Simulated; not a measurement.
**C₂H₆AlNO: trial inputs and their diagnosis**

3 inputs were typed for C₂H₆AlNO. Each is run as it stands; the log then has to tell whether the result can be used.

Program: an electronic-structure code, Gaussian basis. Level of theory: the settings change from run to run. These are calculated values, not measurements.

## 1. The relaxed structure

The structure was relaxed beforehand with PBE0-D4 in a triple-zeta def2 set.

SMILES `CC1[NH][AlH][O]1`, 11 atoms, charge 0, spin multiplicity 1.

Atoms are counted from 1 here; the program's logs count them from 0.

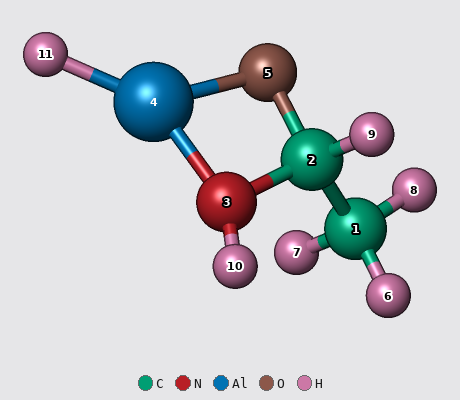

The structure; carbon teal, nitrogen red, aluminium blue, oxygen brown, hydrogen pink; atoms are numbered from 1 in the order of the file.

Geometry (Å):

```mol
C2H6AlNO
  3D, bonds by distance, orders not assigned

 11 11  0  0  0  0  0  0  0  0999 V2000
   -0.5792    1.0239   -0.8649 C   0  0
    0.4885    0.2142   -0.1705 C   0  0
    0.2038   -1.2260   -0.0988 N   0  0
    0.2566   -1.0786    1.6506 Al  0  0
    0.5804    0.5640    1.2132 O   0  0
   -0.6532    0.7408   -1.9185 H   0  0
   -1.5458    0.8511   -0.3857 H   0  0
   -0.3399    2.0879   -0.8082 H   0  0
    1.4650    0.4033   -0.6415 H   0  0
    0.0595   -1.7477   -0.9426 H   0  0
    0.1297   -1.8899    2.9872 H   0  0
  1  2  8  0
  2  3  8  0
  3  4  8  0
  4  5  8  0
  1  6  8  0
  1  7  8  0
  1  8  8  0
  2  9  8  0
  3 10  8  0
  4 11  8  0
  2  5  8  0
M  END
```

## 2. Try 1

in.yaml

```yaml
crystal:
  periodic: [true, true, true]
  atoms:
    - {symbol: C, position_ang: [-0.579227, 1.023924, -0.864867]}
    - {symbol: C, position_ang: [0.488472, 0.214200, -0.170454]}
    - {symbol: N, position_ang: [0.203813, -1.225999, -0.098797]}
    - {symbol: Al, position_ang: [0.256650, -1.078560, 1.650629]}
    - {symbol: O, position_ang: [0.580444, 0.563980, 1.213170]}
    - {symbol: H, position_ang: [-0.653224, 0.740756, -1.918534]}
    - {symbol: H, position_ang: [-1.545784, 0.851112, -0.385663]}
    - {symbol: H, position_ang: [-0.339880, 2.087901, -0.808161]}
    - {symbol: H, position_ang: [1.465022, 0.403254, -0.641472]}
    - {symbol: H, position_ang: [0.059453, -1.747699, -0.942576]}
    - {symbol: H, position_ang: [0.129658, -1.889869, 2.987226]}
basis:
  gaussian: {orbitals: "6-31G*"}
hamiltonian: {xc: {name: BLYP}, dispersion: d3bjatm}
accuracy: high
scf: {lower_state_search: off}
```

Launch:

```bash
dft run in.yaml --threads 4 --pin off --events-out ev --progress --plain --max-ram 10444MiB
```

Output:

```text
Error: YAML parse error: error: line 2 column 3: crystal: missing field `lattice` (a structure is typed as `lattice` and `atoms`, a molecule's as `atoms` in Å alone, or read from a run's directory, `checkpoint`)
 --> <input>:2:3
  |
1 | crystal:
2 |   periodic: [true, true, true]
  |   ^ crystal: missing field `lattice` (a structure is typed as `lattice` and `atoms`, a molecule's as `atoms` in Å alone, or read from a run's directory, `checkpoint`)
3 |   atoms:
4 |     - {symbol: C, position_ang: [-0.579227, 1.023924, -0.864867]}
  |
```

Run time: 0.05 s. Hardware: 4 threads of Intel Xeon Platinum 8488C, shared host.

**Diagnosis.** The program refused the input. The molecule is marked periodic without a cell. Fix: set periodic to false, or give a lattice.

## 3. Try 2

in.yaml

```yaml
crystal:
  periodic: [false, false, false]
  atoms:
    - {symbol: C, position_ang: [-0.477087, 0.987092, -0.818885]}
    - {symbol: C, position_ang: [0.473015, 0.257542, -0.235660]}
    - {symbol: N, position_ang: [0.344229, -1.283372, -0.098032]}
    - {symbol: Al, position_ang: [0.228164, -1.306878, 1.674122]}
    - {symbol: O, position_ang: [0.556525, 0.531073, 1.051933]}
    - {symbol: H, position_ang: [-0.682785, 0.530339, -1.933753]}
    - {symbol: H, position_ang: [-1.562118, 0.912460, -0.299205]}
    - {symbol: H, position_ang: [-0.366558, 2.115639, -0.626549]}
    - {symbol: H, position_ang: [1.328917, 0.405664, -0.661622]}
    - {symbol: H, position_ang: [0.062177, -1.954162, -1.036237]}
    - {symbol: H, position_ang: [0.085537, -1.805275, 2.875814]}
basis:
  gaussian: {orbitals: def2-TZVP}
hamiltonian: {xc: {name: CCSD(T)}, dispersion: d3bjatm}
output: {forces: true}
```

Launched as before.

Output:

```text
Error: YAML parse error: error: line 17 column 19: hamiltonian.xc: no functional is named "CCSD(T)"; the names, which are not case-sensitive, are SVWN5, SPW92, PBE, PBE0, PBEsol, revPBE, revPBE0, RPBE, rPW86-PBE, HSE06, wPBEh, LC-wPBE, HISS, HF, BLYP, B3LYP, B3LYP5, BHLYP, CAM-B3LYP, r2SCAN, r2SCANh, r2SCAN0, r2SCAN50, B97, wB97, wB97X, wB97X-V, B97M-V, wB97M-V, B2PLYP, B2GP-PLYP, PBE0-DH, PBE-QIDH
  --> <input>:17:19
   |
15 | basis:
16 |   gaussian: {orbitals: def2-TZVP}
17 | hamiltonian: {xc: {name: CCSD(T)}, dispersion: d3bjatm}
   |                   ^ hamiltonian.xc: no functional is named "CCSD(T)"; the names, which are not case-sensitive, are SVWN5, SPW92, PBE, PBE0, PBEsol, revPBE, revPBE0, RPBE, rPW86-PBE, HSE06, wPBEh, LC-wPBE, HISS, HF, BLYP, B3LYP, B3LYP5, BHLYP, CAM-B3LYP, r2SCAN, r2SCANh, r2SCAN0, r2SCAN50, B97, wB97, wB97X, wB97X-V, B97M-V, wB97M-V, B2PLYP, B2GP-PLYP, PBE0-DH, PBE-QIDH
18 | output: {forces: true}
   |
```

It took 0.05 s on 4 threads of Intel Xeon Platinum 8488C, shared host.

Diagnosis: The program refused the input. The method's name isn't one that the program takes here. Its coordinates are also moved off the relaxed structure (shortest distance 0.97 Å, against 1.00 Å), and have to be restored too. Fix: set xc to hf, put the coupled-cluster method under correlation, and drop any dispersion key.

## 4. Try 3

in.yaml

```yaml
crystal:
  periodic: [false, false, false]
  atoms:
    - {symbol: C, position_ang: [-0.518439, 0.995082, -0.683167]}
    - {symbol: C, position_ang: [0.387507, 0.198143, -0.130427]}
    - {symbol: N, position_ang: [0.225782, -1.196209, -0.161455]}
    - {symbol: Al, position_ang: [0.271449, -1.081667, 1.636677]}
    - {symbol: O, position_ang: [0.649088, 0.458052, 1.168736]}
    - {symbol: H, position_ang: [-0.613984, 0.636276, -2.067744]}
    - {symbol: H, position_ang: [-1.652505, 0.841236, -0.327569]}
    - {symbol: H, position_ang: [-0.180818, 2.180669, -0.879755]}
    - {symbol: H, position_ang: [1.408250, 0.409938, -0.580157]}
    - {symbol: H, position_ang: [0.046324, -1.704195, -0.777307]}
    - {symbol: H, position_ang: [0.142738, -1.952011, 2.930470]}
basis:
  gaussian: {orbitals: aug-cc-pVTZ}
hamiltonian: {xc: {name: HF}, dispersion: rvv10}
output: {forces: true}
```

Launched as before.

Output:

```text
Error: inconsistent input (hamiltonian.dispersion, hamiltonian.xc): `dispersion: rvv10` has no transferable b for PBE exchange — Sabatini et al. (2013) fitted b=6.3 to rPW86, and the PBE refits of Peng & Perdew (2017) are task-dependent (b=6.6 S22 / b=10.0 layered). Use `xc: {exchange: rpw86, correlation: pbe}` for the original rVV10 or `xc: r2scan` for the r²SCAN+rVV10 pairing
```

Wall time 0.05 s (4 threads of Intel Xeon Platinum 8488C, shared host).

Diagnosis: Refused before any calculation. The dispersion term doesn't go with the functional. Its coordinates are also moved off the relaxed structure (shortest distance 0.82 Å, against 1.00 Å), and have to be restored too. Cure: leave the dispersion key out, or pick one that has parameters for this functional.

## 5. Summary

```csv
try,level,ended,cause,time
1,BLYP/6-31G*,refused,the molecule is marked periodic without a cell,0.05 s
2,CCSD(T)/def2-TZVP,refused,the method's name isn't one that the program takes here,0.05 s
3,HF/aug-cc-pVTZ,refused,the dispersion term doesn't go with the functional,0.05 s
```

3 refused. A refusal costs next to no computing time.
